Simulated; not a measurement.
Field-gradient calculation, with input and output: InAs

The run: field-gradient calculation of InAs (2 atoms in the cell). Method and program: DFT, r2SCAN, plane-wave PAW, default files, scalar-relativistic, no spin polarisation.

It belongs to a series of runs on one base structure; here: functional r2SCAN at the relaxed positions. Figures and captions count atoms from 1; the log counts them from 0 in places.

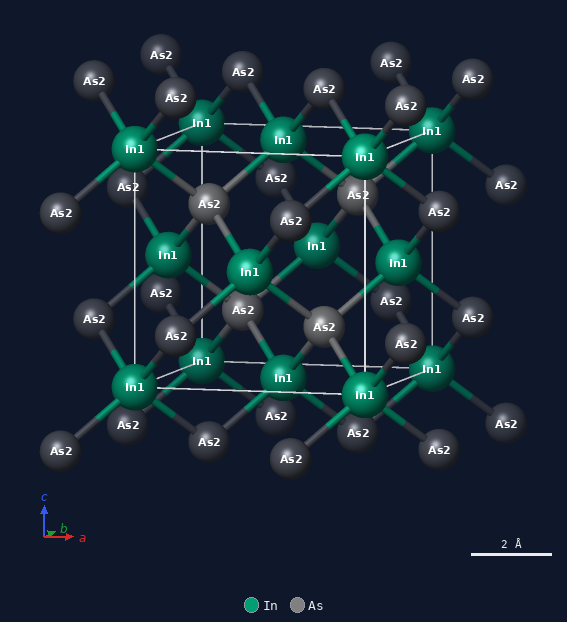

*The input geometry (ball-and-stick view of the cell 4 times as large as that of the calculation, set on its symmetry axes, seen slightly off an axis; neighbours outside the cell are drawn fainter; atoms are numbered from 1 in the order of the input).*

### Key numbers

- outcome: converged
- space group (tolerance 0.01 Å): F-43m (216)
- electrons treated: 28
- free energy: −10477.1730 eV
- Fermi energy: 7.713 eV
- pressure: 1.54 GPa
- field gradient V_zz (10²¹ V/m²): zero at all sites
- largest force (length of the vector): under 0.001 eV/Å
- hardware: 1 thread of Intel Xeon (Sapphire Rapids), 64 GiB of memory available, shared host
- wall time: 16 s
- peak memory: 0.59 GiB

Warnings of the run: the field gradients leave out spin–orbit coupling.

### The input
```yaml
crystal:
  lattice:
    - [0.0, 3.029, 3.029]
    - [3.029, 0.0, 3.029]
    - [3.029, 3.029, 0.0]
  atoms:
    - { symbol: In, position: [0.0, 0.0, 0.0] }
    - { symbol: As, position: [0.25, 0.25, 0.25] }
kpoints:
  mp_grid: { grid: [13, 13, 13] }
scf:
  occupations: { method: fermi_dirac, width: 0.05 }
hamiltonian:
  xc: r2scan
  pseudopotentials: { kind: paw }
output:
  forces: true
  stress: true
  populations: true
  efg:
    quadrupole_moments_barn: { In: 0.772, As: 0.311 }
    contact_densities: true
  write_density: true
  write_potential: true
  elf: true
  volumetric_format: npy
```

Run as:
```bash
dft run input.yaml --threads 1 --pin off --max-ram 3072MiB --backend cpu --events-out ev --progress --plain --runs-dir out
```

### Output
```
In: output.efg is read without spin–orbit coupling, which moves field gradients at and beside such atoms by some per cent and up to a factor of two; PAW files take it under magnetization.noncollinear and magnetization.spin_orbit
Engine: dft, x86_64-unknown-linux-gnu
Pseudopotentials: kind: paw
Pseudopotential: In, paw, valence charge 13, recommended cutoff 500 eV (meta_gga), In.paw
Pseudopotential: As, paw, valence charge 15, recommended cutoff 500 eV (meta_gga), As.paw
Functional definition: r2SCAN
  parameter k0 = 0.174
  parameter k1 = 0.065
  parameter a1 = 4.9479
  exchange = r2scan_x(k0 = k0, k1 = k1, a1 = a1)
  correlation = r2scan_c
Crystal: 2 atoms, lattice volume = 55.581 Å³
Basis set: ecut = 500 eV, 1411 PW (Γ), exchange–correlation on 128×128×128 points (64 copies of the dense FFT grid, shifted against one another)
Bands: 18, of which v1, the nominal top of the filled ones, is band 14 counted from 1 (13 counted from 0)
Symmetry: 24 space group operations
Space group: F-43m (ITA 216), of the structure as read, at distance tolerance 3.8e-5 Å
k-points: 84 of 2197 (time reversal used)
Non-local potential: In, projectors of the file, l = 0: 2, l = 1: 2, l = 2: 2, l = 3: 2
Non-local potential: As, projectors of the file, l = 0: 2, l = 1: 2, l = 2: 3, l = 3: 1
PAW form: soft (Blöchl's): semilocal exchange-correlation on the pseudo side does not see the compensation charge
PAW frozen core: In, regenerated for the run's functional (the file was generated under x = pbe(κ = 0.804, μ = 0.2195149727645171), c = pbe(β = 0.06672455060314922))
PAW frozen core: As, regenerated for the run's functional (the file was generated under x = pbe(κ = 0.804, μ = 0.2195149727645171), c = pbe(β = 0.06672455060314922))
PAW one-centre angular grid: In, 590 points (default); XC on 289 of its mesh's 2783 points in the sphere
PAW one-centre angular grid: As, 590 points (default); XC on 160 Gauss nodes
Initial density: superposition of atomic densities (neutral atoms: chi_scale 0, normalization atom), corrected by the library's trained network
Initial wavefunctions: pseudopotential atomic-orbital guess
Functional: x = r2scan, c = r2scan; τ floored in thin density (d = 2e-4 eV/Å³)
SCF iter   1: F=—  HF=-10477.165628 eV  |F-HF|=—  |Δ(HF+E_count)|=         —  Δρ=5.99e-3  dr2=1.13e-2  dr2_τ=8.26e-3  ethr=1.77e-3  ⟨swp⟩=6.0  Hψ=7590  notcnv=0
preconditioner: auto → none  [insulator: Δε(μ)=0.175 eV  Ē_g=15.516 eV  σ=0.050 eV  W_gap=0.56  n_scr=14 (ndim 8)  ℏωp=21.1 eV  f_vac=0.106  D(μ)=0.01/eV (n_scr^D=0)  ε∞_Penn≈2.9]
SCF iter   2: F=—  HF=-10477.172677 eV  |F-HF|=—  |Δ(HF+E_count)|=   7.05e-3  Δρ=1.68e-3  dr2=1.22e-3  dr2_τ=6.72e-5  ethr=4.04e-5  ⟨swp⟩=2.0  Hψ=3696  notcnv=0
SCF iter   3: F=—  HF=-10477.172978 eV  |F-HF|=—  |Δ(HF+E_count)|=   3.02e-4  Δρ=7.25e-4  dr2=1.77e-4  dr2_τ=3.87e-6  ethr=4.35e-6  ⟨swp⟩=1.3  Hψ=1645  notcnv=0
SCF iter   4: F=—  HF=-10477.173042 eV  |F-HF|=—  |Δ(HF+E_count)|=   6.33e-5  Δρ=6.60e-5  dr2=1.21e-6  dr2_τ=3.41e-8  ethr=6.32e-7  ⟨swp⟩=2.3  Hψ=1962  notcnv=0
SCF iter   5: F=—  HF=-10477.173042 eV  |F-HF|=—  |Δ(HF+E_count)|=   7.41e-7  Δρ=1.33e-5  dr2=2.26e-7  dr2_τ=2.32e-9  ethr=4.31e-9  ⟨swp⟩=2.2  Hψ=2167  notcnv=0
SCF iter   6: F=-10477.173042 eV  HF=-10477.173042 eV  |F-HF|=3.00e-9  |Δ(HF+E_count)|=   6.58e-8  Δρ=3.66e-6  dr2=8.18e-9  dr2_τ=3.06e-10  ethr=3.57e-10  ⟨swp⟩=9.1  Hψ=11146  notcnv=0
SCF 1 converged in 6 iterations: F = -10477.173042 eV  dr2 = 8.18e-9
  greatest PAW one-centre occupation: 0.999 electrons in one spin orbital (limit 2), on the As atom at site 1 (counted from 0), in its partial waves of l = 2
```

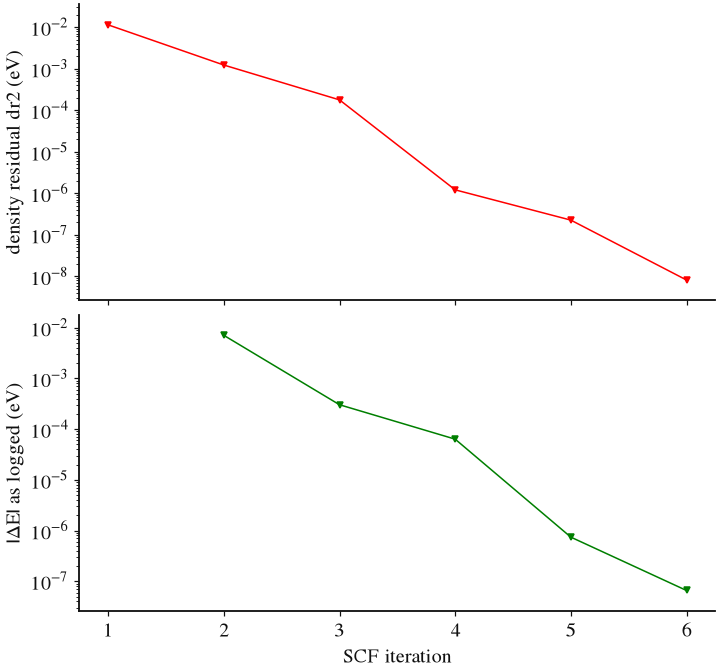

*Convergence of the self-consistent field: density residual dr2 and size of the energy change against the SCF iteration.*

The residual falls at every step.

```
SCF converged after 6 iterations
Free energy (F): -10477.173042 eV
Harris-Foulkes:  -10477.173042 eV  (|F-HF|=3.00e-9)
Internal energy: -10477.172944 eV  (E = F + TS)
E sigma→0 (E₀):  -10477.172993 eV
Entropy (-TS):   -0.000099 eV (-0.049 meV/atom)
Fermi energy:    7.712674 eV
--- Per-component energies (eV) ---
  E_band       = -332.208619
  E_kinetic    = 346.711941
  E_local      = -3285.743323  (includes V_loc(G=0)·N_el)
  E_nonlocal   = -302.012035
  E_hartree    = 1591.122293
  E_xc         = -275.061287
  E_vxc        = -190.933796  (∫ρ·V_xc dr)
  E_paw        = -6033.079115  (= ΣΔE_a)
  E_vpaw       = -94.240624  (= ΣTr[D̂ρ^β])
  E_aug_tail   = 0.000002  (compensation charges beyond the density's cutoff)
  E_vtau       = 11.765489  (kinetic-family band-sum trace: ∫τ·v_τ [+ j·A + Jᵃ·Aᵃ] dr)
  E_ewald      = -2518.619559
  E_core_change = -0.491862  (= ΣΔE_core)
  E_smearing   = -0.000099  (= −TS)
  E_closure    = -0.000000  (closes the sum)
  Σ components = -10477.173042   (vs F -10477.173042, Δ=0.00e0)
--- Forces (eV/Å), atoms counted from 1 ---
  atom   1  In     0.00000000    -0.00000000     0.00000000
  atom   2  As    -0.00000000     0.00000000    -0.00000000
  max |Σ_I F_I| component: 2.28e-16 eV/Å
--- Stress (GPa, compression-positive) ---
        1.541565      -0.000000      -0.000000
        0.000000       1.541565       0.000000
       -0.000000       0.000000       1.541565
  P = ⅓ Tr σ = 1.5416 GPa (15.416 kbar)
--- PAW observables at the nuclei: V_zz in 10²¹ V/m², potentials from the cell's mean, atoms counted from 1 ---
  atom   1  In V_zz =    +0.000000   η = 0.0000   by run symmetry: forbidden   C_q = +0.0000 MHz
            electrostatic potential = -7937.174021 V   contact ρ = 1132273.950941 e/Å³
  atom   2  As V_zz =    +0.000000   η = 0.0000   by run symmetry: forbidden   C_q = +0.0000 MHz
            electrostatic potential = -4515.419786 V   contact ρ = 235290.449446 e/Å³
--- Band table (eV; the first three rows and the last of 84) ---
  k-point 0: bands = ["-28.0455", "-28.0455", "-28.0455", "-28.0355", "-28.0355", "-7.3396", "-7.3396", "-7.3396", "-7.2036", "-7.2036", "-4.7188", "7.5403", "7.5403", "7.5403", "7.7608", "11.8195", "11.8195", "11.8195"]
  k-point 1: bands = ["-28.0455", "-28.0454", "-28.0454", "-28.0355", "-28.0355", "-7.3480", "-7.3371", "-7.3371", "-7.2037", "-7.2037", "-4.6542", "6.5042", "7.4617", "7.4617", "8.5847", "11.8419", "11.9381", "11.9381"]
  k-point 2: bands = ["-28.0455", "-28.0454", "-28.0454", "-28.0355", "-28.0355", "-7.3707", "-7.3306", "-7.3306", "-7.2036", "-7.2036", "-4.4666", "5.3002", "7.2639", "7.2639", "9.0907", "12.1432", "12.2216", "12.2216"]
  k-point 83: bands = ["-28.0455", "-28.0453", "-28.0449", "-28.0355", "-28.0352", "-7.5078", "-7.2850", "-7.2617", "-7.2193", "-7.1947", "-2.6092", "1.8059", "4.4284", "4.8215", "11.9085", "12.0878", "13.0559", "14.3805"]
--- Löwdin populations: 2 sites ---
  site symbol       q [e]
     0     In     12.6493
     1     As     15.3118
  spilling = 0.001392 (of n_electrons = 28.000000)
```

### File v_z.tsv
```
# z_ang	v_es[eV]	v_tot[eV]
# format = dft-planar-average/11
# xc	r2scan
# density_cutoff_ev	2000
# datasets	In=:simpson_from_first_knot:soft:shift=0	As=:simpson_from_first_knot:soft:shift=0
# lattice	0.000000000	3.029000000	3.029000000
# lattice	3.029000000	0.000000000	3.029000000
# lattice	3.029000000	3.029000000	0.000000000
# sites	2
# site	49	0.000000000	0.000000000	0.000000000
# site	33	1.514500000	1.514500000	1.514500000
0.000000	4.145804e-1	-1.208403e1
0.133864	-1.787723e-1	-1.298080e1
0.267728	-4.402750e-1	-1.337981e1
0.401592	-2.234929e-1	-1.313585e1
0.535457	4.858569e-1	-1.226936e1
0.669321	1.580070e0	-1.086839e1
0.803185	2.878431e0	-9.178200e0
0.937049	4.175779e0	-7.461453e0
1.070913	5.273764e0	-5.932420e0
1.204777	6.028312e0	-4.772761e0
1.338642	6.432057e0	-3.957804e0
1.472506	6.643836e0	-3.311678e0
1.606370	6.847995e0	-2.635454e0
1.740234	7.183676e0	-1.771945e0
1.874098	7.737304e0	-7.016544e-1
2.007962	8.490398e0	5.445456e-1
2.141826	9.302108e0	1.798948e0
2.275691	9.969168e0	2.804098e0
2.409555	1.036228e1	3.469885e0
2.543419	1.050005e1	3.787386e0
2.677283	1.044853e1	3.833977e0
2.811147	1.022242e1	3.659589e0
2.945011	9.821864e0	3.185730e0
3.078876	9.200422e0	2.452770e0
3.212740	8.303157e0	1.384982e0
3.346604	7.183856e0	-2.360753e-1
3.480468	5.966984e0	-2.247613e0
3.614332	4.768261e0	-4.347646e0
3.748196	3.667268e0	-6.365373e0
3.882060	2.708126e0	-8.118288e0
4.015925	1.891365e0	-9.601131e0
4.149789	1.141526e0	-1.092246e1
```

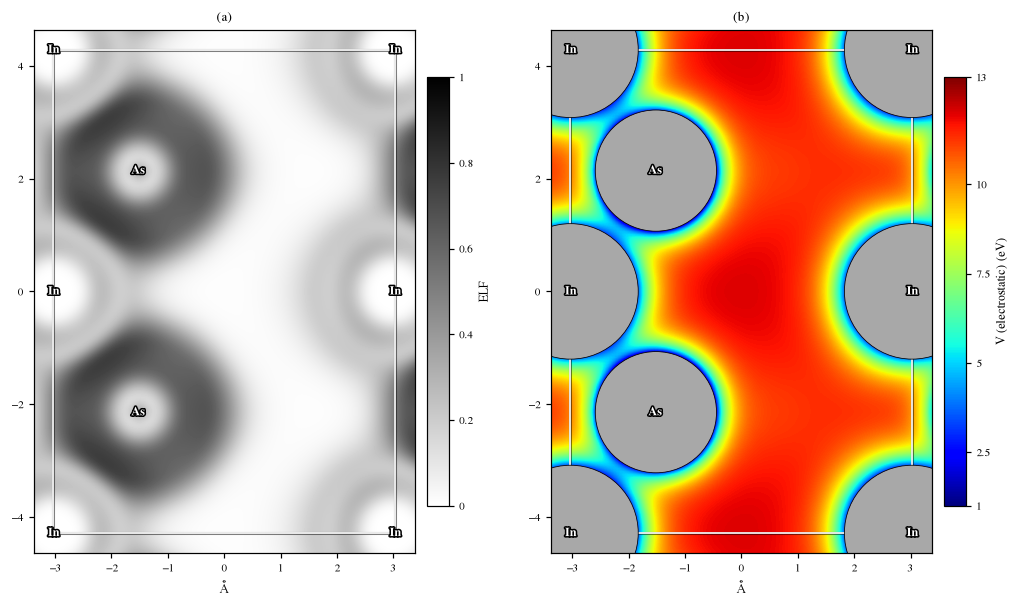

*(a) electron localisation function; (b) electrostatic potential energy of an electron on the (101) plane of the conventional cell. Grey discs, where drawn, cover atomic cores.*

Atoms in the plane: In and As. Outside the cores the potential energy rises away from the atoms and is highest about 2.6 Å from the nearest atoms; outside the discs it spans about 10 eV, and its zero is arbitrary. The fields are those of the smooth PAW valence density.

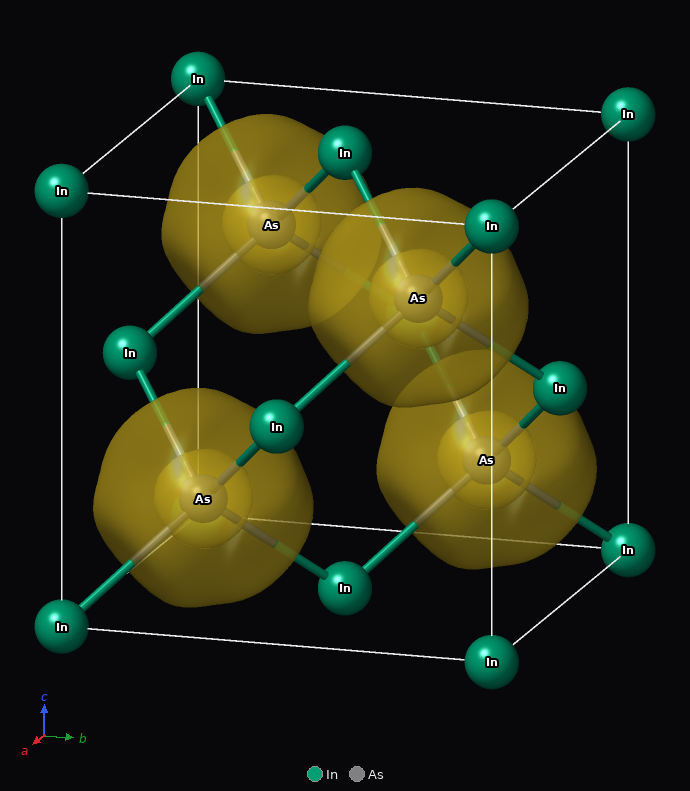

*Isosurface of the electron localisation function at 0.55 (yellow), seen slightly off an axis. Core shells and regions of very low density are left out. Sticks mark near contacts. The outline is the cell set on symmetry axes.*

Values along the shortest contacts: In–As (2.62 Å): the ELF peaks at about 0.75 between the atoms (localised, shared-pair bonding).
